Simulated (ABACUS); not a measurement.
## Band-structure run, with input and output: PbS (part 1 of 2)

The run: band-structure run of PbS (Cmcm, 4 atoms in the cell). Method and program: Kohn-Sham DFT of a periodic cell, LDA, PseudoDojo NC SR 0.4.1 LDA stringent, no spin polarisation (ABACUS 3.10.1).

The structure derives from a Materials Project entry. It belongs to a series of runs on one base structure; here: bands on the converged density.

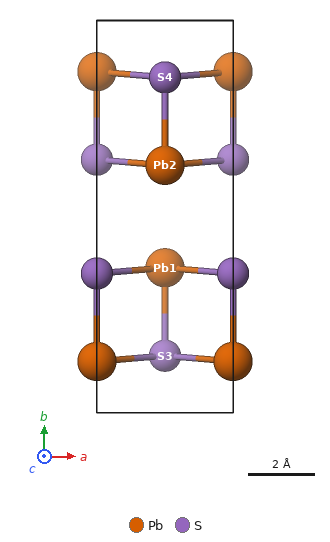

Figure 1. The structure as given in the input (ball-and-stick view of the cell 2 times as large as that of the calculation, set on its symmetry axes, along the c axis; atoms are numbered from 1 in the order of the input).

Input
```
INPUT_PARAMETERS
suffix              PbS
calculation         nscf
basis_type          pw
pseudo_dir          ./
symmetry            -1
dft_functional      pz
ecutwfc             89.0
pseudo_rcut         10
nspin               1
nbands              40
ks_solver           dav
smearing_method     fd
smearing_sigma      0.00367493
scf_thr             1e-08
scf_nmax            100
mixing_type         broyden
mixing_beta         0.7
init_chg            file
pw_diag_thr         1e-07
out_band            1
kpar                4
```

File STRU
```
ATOMIC_SPECIES
Pb 207.2000 Pb.upf
S 32.0600 S.upf

LATTICE_CONSTANT
1.8897261246

LATTICE_VECTORS
2.0799526950 -5.9912968650 0.0000000000
2.0799526950 5.9912968650 0.0000000000
0.0000000000 0.0000000000 4.2793209400

ATOMIC_POSITIONS
Direct

Pb
0.0
2
0.1305633500 0.8694366500 0.2500000000 1 1 1
0.8694366500 0.1305633500 0.7500000000 1 1 1

S
0.0
2
0.3547970900 0.6452029100 0.2500000000 1 1 1
0.6452029100 0.3547970900 0.7500000000 1 1 1
```

File KPT
```
K_POINTS
14
Line
0.00000000 0.00000000 0.00000000 10 // G
0.28013042 0.28013042 0.00000000 10 // X
0.00000000 0.50000000 0.00000000 10 // S
0.00000000 0.50000000 0.50000000 10 // R
0.28013042 0.28013042 0.50000000 10 // A
0.00000000 0.00000000 0.50000000 10 // Z
0.00000000 0.00000000 0.00000000 10 // G
-0.50000000 0.50000000 0.00000000 10 // Y
-0.28013042 0.71986958 0.00000000 10 // X1
-0.28013042 0.71986958 0.50000000 10 // A1
-0.50000000 0.50000000 0.50000000 10 // T
-0.50000000 0.50000000 0.00000000 1 // Y
0.00000000 0.00000000 0.50000000 10 // Z
-0.50000000 0.50000000 0.50000000 1 // T
```

Hardware: 4 threads of Intel Xeon (Sapphire Rapids), 16 GiB of memory available, shared host.

Command:
```bash
OMP_NUM_THREADS=1 mpirun -np 4 abacus > log
```

Log
```
ABACUS v3.10.1

               Atomic-orbital Based Ab-initio Computation at UStc

 ------------------------------------------------------------------------------------

 READING GENERAL INFORMATION
                           global_out_dir = OUT.PbS/
                           global_in_card = INPUT
                               pseudo_dir = ./
                              orbital_dir =
                                    DSIZE = 4
                                    GSIZE = 1

 READING UNITCELL INFORMATION
                                    ntype = 2
                  lattice constant (Bohr) = 1.88973
              lattice constant (Angstrom) = 1

 READING ATOM TYPE 1
                               atom label = Pb
                      L=0, number of zeta = 1
                      L=1, number of zeta = 1
                      L=2, number of zeta = 1
             number of atom for this type = 2

 READING ATOM TYPE 2
                               atom label = S
                      L=0, number of zeta = 1
                      L=1, number of zeta = 1
                      L=2, number of zeta = 1
             number of atom for this type = 2

                        TOTAL ATOM NUMBER = 4
DIRECT COORDINATES
    atom                   x                   y                   z     mag                  vx                  vy                  vz
taud_Pb1            0.1305633500        0.8694366500        0.2500000000  0.0000        0.0000000000        0.0000000000        0.0000000000
taud_Pb2            0.8694366500        0.1305633500        0.7500000000  0.0000        0.0000000000        0.0000000000        0.0000000000
taud_S1            0.3547970900        0.6452029100        0.2500000000  0.0000        0.0000000000        0.0000000000        0.0000000000
taud_S2            0.6452029100        0.3547970900        0.7500000000  0.0000        0.0000000000        0.0000000000        0.0000000000

                          Volume (Bohr^3) = 719.74
                             Volume (A^3) = 106.654

 Lattice vectors: (Cartesian coordinate: in unit of a_0)
             +2.07995             -5.9913                  +0
             +2.07995             +5.9913                  +0
                   +0                  +0            +4.27932
 Reciprocal vectors: (Cartesian coordinate: in unit of 2 pi/a_0)
             +0.24039          -0.0834544                  +0
             +0.24039          +0.0834544                  -0
                   -0                  -0           +0.233682
 The esolver type has been set to : ksdft_pw

                PAO radial cut off (Bohr) = 10

 Read in pseudopotential file is Pb.upf
                     pseudopotential type = NC
          exchange-correlation functional = SLAPWNOGXNOGC
                 nonlocal core correction = 1
                        valence electrons = 22
                                     lmax = 2
                           number of zeta = 5
                     number of projectors = 6
                           L of projector = 0
                           L of projector = 0
                           L of projector = 1
                           L of projector = 1
                           L of projector = 2
                           L of projector = 2
 XC functional updated to : pz
          exchange-correlation functional = PZ
                PAO radial cut off (Bohr) = 10

 Read in pseudopotential file is S.upf
                     pseudopotential type = NC
          exchange-correlation functional = SLAPWNOGXNOGC
                 nonlocal core correction = 1
                        valence electrons = 6
                                     lmax = 2
                           number of zeta = 2
                     number of projectors = 6
                           L of projector = 0
                           L of projector = 0
                           L of projector = 1
                           L of projector = 1
                           L of projector = 2
                           L of projector = 2
 XC functional updated to : pz
          exchange-correlation functional = PZ
     initial pseudo atomic orbital number = 34

 SETUP THE ELECTRONS NUMBER
            electron number of element Pb = 22
      total electron number of element Pb = 44
             electron number of element S = 6
       total electron number of element S = 12
            AUTOSET number of electrons:  = 56
                           occupied bands = 28
                                   NBANDS = 40
                                   NLOCAL = 36

%%%%%%%%%%%%%%%%%%%%%%%%%%%%%%%%%%%%%%%%%%%%%%%%%%%%%%%%%%%%%%%%%%%%%%%%%%%%%%%%%%%%%%%%%%%%%%%%%%%%%%%%%%
 Warning: the number of valence electrons in pseudopotential > 4 for Pb: [Xe] 4f14 5d10 6s2 6p2
 Pseudopotentials with additional electrons can yield (more) accurate outcomes, but may be less efficient.
 If you're confident that your chosen pseudopotential is appropriate, you can safely ignore this warning.
%%%%%%%%%%%%%%%%%%%%%%%%%%%%%%%%%%%%%%%%%%%%%%%%%%%%%%%%%%%%%%%%%%%%%%%%%%%%%%%%%%%%%%%%%%%%%%%%%%%%%%%%%%

 SETUP THE PLANE WAVE BASIS
 energy cutoff for charge/potential (unit:Ry) = 356
            fft grid for charge/potential = [ 72, 72, 50 ]
                        fft grid division = [ 1, 1, 1 ]
        big fft grid for charge/potential = [ 72, 72, 50 ]
                                     nbxx = 259200
                                     nrxx = 259200

 SETUP PLANE WAVES FOR CHARGE/POTENTIAL
                    number of plane waves = 81613
                         number of sticks = 2513

 PARALLEL PW FOR CHARGE/POTENTIAL
     PROC   COLUMNS(POT)             PW
        1           2513          81613
 --------------- sum -------------------
        1           2513          81613
                            number of |g| = 10968
                                  max |g| = 32.1993
                                  min |g| = 0

----------- Double Check Mixing Parameters Begin ------------
mixing_type: broyden
mixing_beta: 0.7
mixing_gg0: 1
mixing_gg0_min: 0.1
mixing_ndim: 8
----------- Double Check Mixing Parameters End ------------

 SETUP K-POINTS
                                    nspin = 1
                                   nkstot = 122
K-POINTS DIRECT COORDINATES
 KPOINTS    DIRECT_X    DIRECT_Y    DIRECT_Z  WEIGHT
       1  0.00000000  0.00000000  0.00000000  1.0000
       2  0.02801304  0.02801304  0.00000000  1.0000
       3  0.05602608  0.05602608  0.00000000  1.0000
       4  0.08403913  0.08403913  0.00000000  1.0000
       5  0.11205217  0.11205217  0.00000000  1.0000
       6  0.14006521  0.14006521  0.00000000  1.0000
       7  0.16807825  0.16807825  0.00000000  1.0000
       8  0.19609129  0.19609129  0.00000000  1.0000
       9  0.22410434  0.22410434  0.00000000  1.0000
      10  0.25211738  0.25211738  0.00000000  1.0000
      11  0.28013042  0.28013042  0.00000000  1.0000
      12  0.25211738  0.30211738  0.00000000  1.0000
      13  0.22410434  0.32410434  0.00000000  1.0000
      14  0.19609129  0.34609129  0.00000000  1.0000
      15  0.16807825  0.36807825  0.00000000  1.0000
      16  0.14006521  0.39006521  0.00000000  1.0000
      17  0.11205217  0.41205217  0.00000000  1.0000
      18  0.08403913  0.43403913  0.00000000  1.0000
      19  0.05602608  0.45602608  0.00000000  1.0000
      20  0.02801304  0.47801304  0.00000000  1.0000
      21  0.00000000  0.50000000  0.00000000  1.0000
      22  0.00000000  0.50000000  0.05000000  1.0000
      23  0.00000000  0.50000000  0.10000000  1.0000
      24  0.00000000  0.50000000  0.15000000  1.0000
      25  0.00000000  0.50000000  0.20000000  1.0000
      26  0.00000000  0.50000000  0.25000000  1.0000
      27  0.00000000  0.50000000  0.30000000  1.0000
      28  0.00000000  0.50000000  0.35000000  1.0000
      29  0.00000000  0.50000000  0.40000000  1.0000
      30  0.00000000  0.50000000  0.45000000  1.0000
[... 92 further k points ...]

           k-point number in this process = 31
       minimum distributed K point number = 30

[... K-POINTS CARTESIAN COORDINATES: 31 rows ...]

[... K-POINTS DIRECT COORDINATES: 31 rows ...]

 SETUP PLANE WAVES FOR WAVE FUNCTIONS
     energy cutoff for wavefunc (unit:Ry) = 89
              fft grid for wave functions = [ 72, 72, 50 ]
                    number of plane waves = 12133
                         number of sticks = 717

 PARALLEL PW FOR WAVE FUNCTIONS
     PROC   COLUMNS(POT)             PW
        1            717          12133
 --------------- sum -------------------
        1            717          12133

 SETUP NONLOCAL PSEUDOPOTENTIALS IN PLANE WAVE BASIS
 Pb non-local projectors:
 projector 1 L=0
 projector 2 L=0
 projector 3 L=1
 projector 4 L=1
 projector 5 L=2
 projector 6 L=2
 S non-local projectors:
 projector 1 L=0
 projector 2 L=0
 projector 3 L=1
 projector 4 L=1
 projector 5 L=2
 projector 6 L=2
      TOTAL NUMBER OF NONLOCAL PROJECTORS = 72

 Init Non-Local PseudoPotential table :
 Init Non-Local-Pseudopotential done.

                                     npwx = 10232

 Make real space PAO into reciprocal space.
       max mesh points in Pseudopotential = 1001
     dq(describe PAO in reciprocal space) = 0.01
                                    max q = 1136

 number of pseudo atomic orbitals for Pb is 5
WARNING: norm of atomic wavefunction # 5 of atomic type Pb is 0.99959, renormalized

 number of pseudo atomic orbitals for S is 2
WARNING: norm of atomic wavefunction # 2 of atomic type S is 0.999996, renormalized

 -------------------------------------------
 NONSELF-CONSISTENT
 -------------------------------------------
                                 init_chg = file
 try to read charge from file
 Read in the charge density: OUT.PbS//PbS-CHARGE-DENSITY.restart

 PW ALGORITHM --------------- ION=   1  ELEC=   1--------------------------------

 k(1/122) Iter steps (avg)=15 threshold=1e-07

 k(2/122) Iter steps (avg)=26 threshold=1e-07
 k(3/122) Iter steps (avg)=19 threshold=1e-07

 k(4/122) Iter steps (avg)=12 threshold=1e-07
 k(5/122) Iter steps (avg)=13 threshold=1e-07
 k(6/122) Iter steps (avg)=13 threshold=1e-07
 k(7/122) Iter steps (avg)=18 threshold=1e-07

 k(8/122) Iter steps (avg)=17 threshold=1e-07

 k(9/122) Iter steps (avg)=26 threshold=1e-07

 k(10/122) Iter steps (avg)=17 threshold=1e-07

 k(11/122) Iter steps (avg)=15 threshold=1e-07
 k(12/122) Iter steps (avg)=14 threshold=1e-07

 k(13/122) Iter steps (avg)=14 threshold=1e-07
 k(14/122) Iter steps (avg)=15 threshold=1e-07
 k(15/122) Iter steps (avg)=15 threshold=1e-07

 k(16/122) Iter steps (avg)=15 threshold=1e-07
 k(17/122) Iter steps (avg)=16 threshold=1e-07
 k(18/122) Iter steps (avg)=15 threshold=1e-07
 k(19/122) Iter steps (avg)=23 threshold=1e-07
 k(20/122) Iter steps (avg)=26 threshold=1e-07
 k(21/122) Iter steps (avg)=26 threshold=1e-07
 k(22/122) Iter steps (avg)=27 threshold=1e-07
 k(23/122) Iter steps (avg)=29 threshold=1e-07
 k(24/122) Iter steps (avg)=22 threshold=1e-07
 k(25/122) Iter steps (avg)=27 threshold=1e-07
 k(26/122) Iter steps (avg)=23 threshold=1e-07
 k(27/122) Iter steps (avg)=27 threshold=1e-07
 k(28/122) Iter steps (avg)=30 threshold=1e-07
 k(29/122) Iter steps (avg)=32 threshold=1e-07
 k(30/122) Iter steps (avg)=22 threshold=1e-07
 k(31/122) Iter steps (avg)=21 threshold=1e-07
[... levels at 31 k points of this process ...]

 Density error is 0.00000000000
                          Error Threshold = 1.00000000000e-07
----------------------------------------------------------
     Energy           Rydberg                 eV
```
